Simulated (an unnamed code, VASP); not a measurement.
# Cross-check of Al3SiP2HO12 between VASP and the unnamed code, part 2 of 2

One calculation is typed for both programs; each brings its own data sets and cutoff. How far apart do they land?  The cell is taken from a series of runs on this material, whose earlier steps may have relaxed or scaled it; both programs get it as it stands.

VASP 6.6.1 and the unnamed code.

So far: The starting structure; the unnamed code: relaxation, PBE with D3(BJ).

### Step 3. VASP: single point, PBE with D3(BJ)

Level of this step: PBE with D3(BJ); plane waves and PAW (P, Si, Al, H, O) (VASP).

The same cell, functional, mesh and smearing now go to VASP, with its own data sets and cutoff.

Lines of VASP's logs that name or quote its potential files are left out.

Input file INCAR:

```
SYSTEM = Al3SiP2HO12
PREC = Accurate
ENCUT = 520
EDIFF = 1E-06
NELM = 120
ISMEAR = -1
SIGMA = 0.05
LREAL = Auto
ALGO = Normal
GGA = PE
IVDW = 12
NBANDS = 124
LORBIT = 11
LWAVE = .FALSE.
LCHARG = .FALSE.
ISIF = 2
LASPH = .TRUE.
GGA_COMPAT = .FALSE.
EFERMI = MIDGAP
```

Input file POSCAR:

```
Al3SiP2HO12
1.0
    9.0374000000      0.0000000000      0.0000000000
    0.0000000000      9.0374000000      0.0000000000
    0.0000000000      0.0000000000      9.0374000000
P Si Al H O
4 2 6 2 24
Direct
    0.4998070241      0.9986310222      0.7545789718
    0.4992430345      0.9968829531      0.2491489809
    0.7489349813      0.4920339921      0.0002759643
    0.9991680129      0.2542519973      0.4973470246
    0.0070300086      0.7476299599      0.5101699604
    0.2522150176      0.5006330361      0.9976370416
    0.9987449930      0.5012710514      0.7474099852
    0.9985990440      0.5023430411      0.2517100051
    0.4980380419      0.7478609998      0.9965069600
    0.7537690044      0.0031859827      0.5004319826
    0.4996389448      0.2566699493      0.0011819771
    0.2512649656      0.0002529489      0.4979840441
    0.2745989997      0.7192400469      0.0073389470
    0.2199880497      0.7778540288      0.4777760197
    0.3434819749      0.3679880275      0.9971060261
    0.5008399540      0.1364900303      0.8406600350
    0.6609149755      0.3618860513      0.0035949499
    0.4986099985      0.1322499834      0.1559109921
    0.3408690553      0.6374770399      0.0020020139
    0.4977720362      0.8648080200      0.1585039945
    0.6524159603      0.6334499967      0.9984450174
    0.5058190409      0.8642559807      0.8357589572
    0.1368920265      0.8401020205      0.4927490207
    0.3595819594      0.9950349658      0.6569289840
    0.1278959657      0.1549360436      0.5020750437
    0.3668259676      0.0029880275      0.3457430234
    0.8595690132      0.8394840330      0.5000790050
    0.6417199637      0.9997329984      0.3398729723
    0.8668910306      0.1526070551      0.5005699648
    0.6396069666      0.0038539846      0.6539679554
    0.8382749463      0.4966159515      0.1400720340
    0.0014229756      0.6563780512      0.3678260340
    0.1559790426      0.5001040122      0.1396480182
    0.0044910040      0.3444520548      0.3547189457
    0.8469879611      0.4910749773      0.8675769580
    0.9988720207      0.3448789475      0.6395029544
    0.1572620444      0.4947040078      0.8613330161
    0.9963880098      0.6576309558      0.6347240357
```

Input file KPOINTS:

```
Automatic mesh
0
Gamma
1 1 1
0 0 0
```

PAW data sets: P, Si, Al, H and O (PBE family, release 64).

Started as:

```
mpirun -np 4 vasp_gam
```

Numbers of over 12 decimals in the logs are rounded to 6 here.

What it wrote:

```text
[banner, memory and clock lines left out]
running    4 mpi-ranks, on    1 nodes
[...]
LDA part: xc-table for (Slater+PW92), standard interpolation
 POSCAR, INCAR and KPOINTS ok, starting setup
[...]
entering main loop
       N       E                     dE             d eps       ncg     rms          rms(c)
DAV:   1     0.231729775161E+04    0.23173E+04   -0.10215E+05   256   0.144E+03
DAV:   2     0.779517198814E+01   -0.23095E+04   -0.22139E+04   384   0.356E+02
DAV:   3    -0.308771413929E+03   -0.31657E+03   -0.31505E+03   296   0.148E+02
DAV:   4    -0.316795583187E+03   -0.80242E+01   -0.80061E+01   296   0.265E+01
[...]
DAV:  17    -0.268605233756E+03   -0.17860E-04   -0.11600E-05   272   0.143E-02    0.745E-03
DAV:  18    -0.268605236939E+03   -0.31834E-05   -0.18188E-06   208   0.638E-03    0.432E-03
DAV:  19    -0.268605237490E+03   -0.55151E-06   -0.13923E-06   200   0.531E-03
   1 F= -.27189654E+03 E0= -.27189654E+03  d E =-.776800E-13
```

From OUTCAR (step 3):

```text
 Edisp (eV)   -3.29130

  Total      43.75560    66.00607    35.53048    13.05262    -7.46892    -2.95692
  in kB      94.97596   143.27286    77.12250    28.33203   -16.21204    -6.41829
  external pressure =      105.12 kB  Pullay stress =        0.00 kB

 POSITION                                       TOTAL-FORCE (eV/Angst)
 -----------------------------------------------------------------------------------
      4.51696      9.02503      6.81943         1.677977      3.926760     -6.335956
      4.51186      9.00923      2.25166         3.385461      3.085736      2.109456
      6.76843      4.44671      0.00249         3.046158      4.713005      0.694177
      9.02988      2.29778      4.49472        -1.828493      1.425669     -0.025291
      0.06353      6.75663      4.61061       -11.848166      0.395108     -7.392170
      2.27937      4.52442      9.01604        -8.196218     -5.544248      1.798459
      9.02606      4.53019      6.75464         0.872569      0.592617      0.912442
      9.02474      4.53987      2.27480         0.529161      1.587148     -0.613554
      4.50097      6.75872      9.00583         4.010715      1.374974      0.287957
      6.81211      0.02879      4.52260         0.226367     -2.189156     -0.418000
      4.51544      2.31963      0.01068        -0.796497     -0.924684      0.028363
      2.27078      0.00229      4.50048        -0.108649      3.677025      0.634006
      2.48166      6.50006      0.06632        -1.788665      1.089445      0.249276
      1.98812      7.02978      4.31785         1.383654     -1.810407     -0.535045
[...]
-----------------------------------------------------------------------------------
    total drift:                                0.015507     -0.004288     -0.004772

  FREE ENERGIE OF THE ION-ELECTRON SYSTEM (eV)
  ---------------------------------------------------
  free  energy   TOTEN  =      -271.8965359810 eV

  energy  without entropy=     -271.8965359810  energy(sigma->0) =     -271.89653598

[... 3 further parts left out ...]
[key lines of the parts left out:]
E-fermi :   1.0201
```

The run ends at a pressure of 10.51 GPa, with forces up to 15 eV/Å.

### Step 4. Differences

Known differences besides the PAW data sets themselves: the cutoff is 420 eV in the unnamed code and 520 eV in VASP (PREC = Accurate, projectors in real space). Total energies have different zeros and are not compared.

Forces on 10 of the 38 atoms, picked by the larger force of the two programs (eV/Å; atoms numbered as in POSCAR):

| atom | unnamed code x, y, z | VASP x, y, z |
| --- | --- | --- |
| P1 | 1.676, 4.093, -6.531 | 1.678, 3.927, -6.336 |
| Si5 | -11.849, 0.396, -7.499 | -11.848, 0.395, -7.392 |
| Si6 | -8.276, -5.528, 1.799 | -8.196, -5.544, 1.798 |
| O15 | 6.909, -6.988, 0.136 | 6.970, -7.013, 0.141 |
| O17 | -4.495, -5.951, -0.144 | -4.317, -5.616, -0.160 |
| O19 | 5.835, 9.155, -0.013 | 5.891, 9.075, -0.028 |
| O20 | -0.740, -5.603, -4.175 | -0.746, -5.367, -4.044 |
| O22 | -0.427, -6.974, 5.258 | -0.455, -6.628, 5.094 |
| O23 | 10.351, 7.877, -0.578 | 10.264, 7.929, -0.544 |
| O38 | 0.491, -8.223, 12.357 | 0.525, -8.218, 12.321 |

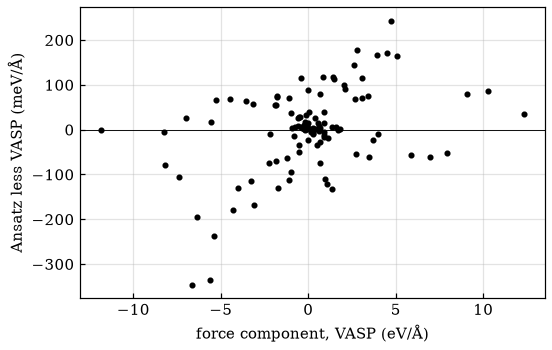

Difference of the force components against their size.

The forces differ by 91 meV/Å r.m.s., which is 2.6 % of the r.m.s. force of 3.54 eV/Å (both taken over all components).

### Step 5. What came out

```yaml
r_m_s_force_difference_single_point_pbe_with_d3_bj: 2.6 % of the r.m.s. force
```

The r.m.s. force difference is 2.6 % of the r.m.s. force (single point, PBE with D3(BJ)), within the 3 % picked in this series as the mark of a large difference. 1 further run on this material is not shown. Differences of this kind measure data sets and numerical settings, not the functional's error against experiment.

[Lines on the potential files, build, host, timing and source positions are cut from VASP's logs without a mark.]

[Logs are printed without paths, hosts, clocks, repeated set-up lines and the standing remarks that a program may print on its own settings, such as how far it seeks lower states.]

[Hosts, paths, dates, database ids (printed as entryN), source tags and the programs' standing remarks are cut or masked in the printed files.]
